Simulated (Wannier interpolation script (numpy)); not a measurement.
# How TiOs turns charge current into spin current

TiOs, cubic, space group Pm3̄m (No. 221); a = 3.080 Å. The run is a PBE calculation with spin–orbit coupling in Quantum ESPRESSO; Wannier functions (5 × 5 × 5 k-points) carry it to the 80 × 80 × 80 points of the sum, with Fermi occupations at 300 K. The component σ^z_xy gives the flow along x of spin along z when the field points along y; the unit is (ħ/e) S/cm, and numbers given in ħ/2e are twice as large. In this cubic crystal one number holds for every such set of perpendicular axes, up to the sign.

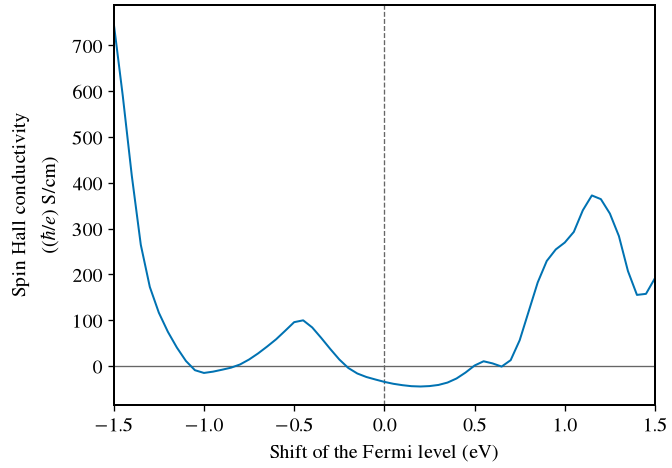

## Questions

1. What spin Hall conductivity does the plot give for the neutral crystal?
2. Where does the curve lie farthest from zero?
3. Would a small change of filling matter?

## Answers

1. −35 (ħ/e) S/cm.
2. At −1.50 eV, the edge of the plot, where it reaches 749 (ħ/e) S/cm.
3. Yes: within ±0.1 eV the value runs from −42 to −24 (ħ/e) S/cm.

The unnamed code, with its own potentials, gives −38 (ħ/e) S/cm for the same cell, so the digits say more than the method can. Small kinks in the curve can come from the finite mesh. The bands are held fixed while the Fermi level moves. What impurities add to the effect isn't part of this sum.

Wall times in the study that this comes from, which may hold more runs than are used here (PBE, spin-orbit, TiOs, 2 atoms, cutoff 966 eV), on shared hosts:

| program | run | k-mesh | hardware | wall time |
| --- | --- | --- | --- | --- |
| Quantum ESPRESSO's pw.x | SCF | 7×7×7 | 2 MPI ranks of Arm Neoverse V2 | 24 s |
| Quantum ESPRESSO's pw.x | states at fixed density | 5×5×5 | 2 MPI ranks of Arm Neoverse V2 | 3.5 min |
| Wannier interpolation script | sums over meshes up to 80×80×80 | 5×5×5 | 2 threads of Arm Neoverse V2 | 62 s |

Each time is that of one step. Some steps read the files of earlier runs, which need not all be listed here.
